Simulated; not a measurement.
# Bands of MoSe₂ along high-symmetry lines

A single layer of MoSe₂ with a hexagonal cell, 3.3 Å from its lowest to its highest nuclei; a = 3.268 Å in the plane. The plot shows bands calculated with the PBEsol functional and spin–orbit coupling (a plane-wave cutoff of 420 eV and 9 × 9 × 1 k-points). Zero is the top of the valence band.

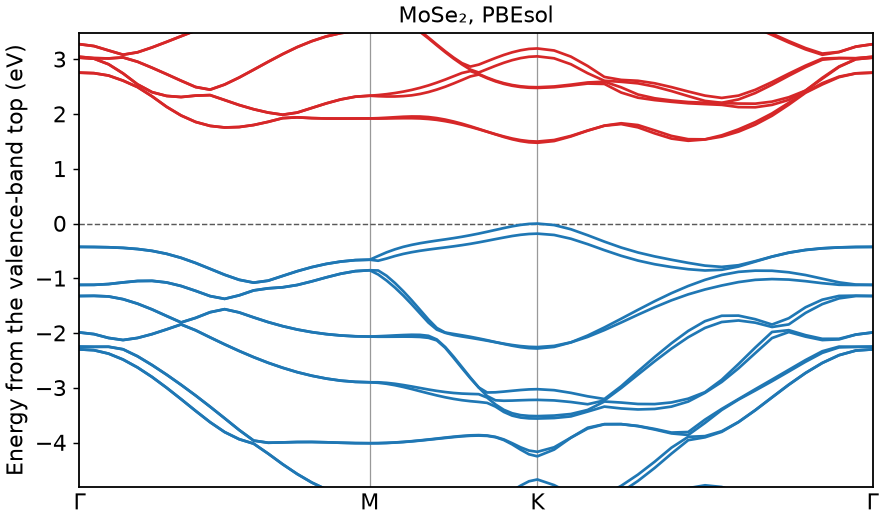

Both band edges lie at K on this path. The smallest gap on the path, 1.48 eV, is a vertical one to within 0.01 eV. Gaps from PBEsol tend to fall short of measured ones, often by a third or more.

| point | highest filled (eV) | lowest empty (eV) | difference (eV) |
| --- | --- | --- | --- |
| Γ | −0.43 | 2.76 | 3.18 |
| M | −0.66 | 1.92 | 2.58 |
| K | 0.00 | 1.48 | 1.48 |

Run time: 1.8 min on 4 threads of AMD EPYC 9R45 (Zen 5), shared host (SCF, optical response and bands, PBEsol, spin-orbit, MoSe2, 3 atoms, k-mesh 9×9×1, cutoff 420 eV, dense mesh 21×21×1).
